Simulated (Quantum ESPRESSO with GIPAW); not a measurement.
# Chemical-shift anisotropy of ¹⁵N in CH₂NO

CH₂NO (space group P2₁/c, No. 14). GIPAW with PBEsol, as programmed for Quantum ESPRESSO, gave the shielding tensors, after the atoms had been relaxed in the given cell. The plot shows what the N site would give in a powder that doesn't spin, from the shielding tensor alone; couplings to other nuclei are left out, and 5.5 ppm of broadening is added. No reference line is used, so all values count from the isotropic shift.

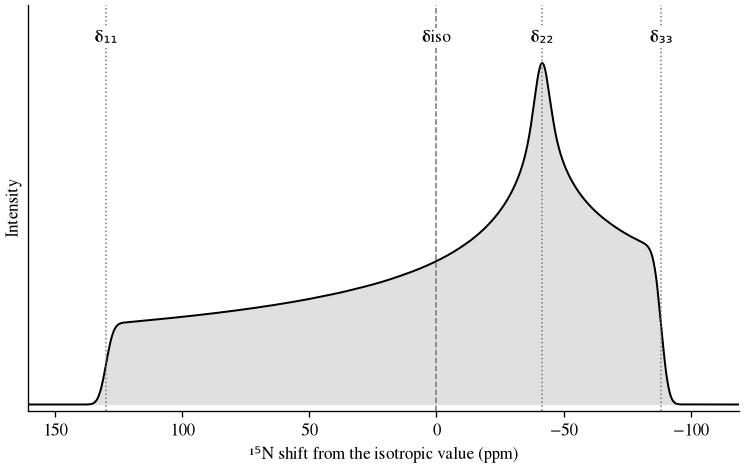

Each N atom has one N, one C and one H at 1.06 to 1.37 Å. The pattern's two ends give δ₁₁ = 129.9 ppm and δ₃₃ = −88.4 ppm, its peak δ₂₂ = −41.5 ppm. The span is 218.3 ppm and the skew −0.57. Fast spinning at the magic angle would gather all this into one line at zero, the mean of the three.

Unless a measurement is named, the values are calculated.

Measured cost of this study's runs, whether or not they are used above (PBEsol, H2CNO, 20 atoms, k-mesh 6×3×2, cutoff 55 Ry), all on 4 MPI ranks of Arm Neoverse V2, shared host:

| program | run | wall time |
| --- | --- | --- |
| Quantum ESPRESSO's pw.x | SCF | 89 s |
| Quantum ESPRESSO's gipaw.x | NMR shieldings | 10 min |

Each time is that of one step. Some steps read the files of earlier runs, which need not all be listed here.

[This study's Quantum ESPRESSO runs used a patched development version (8.0dev).]
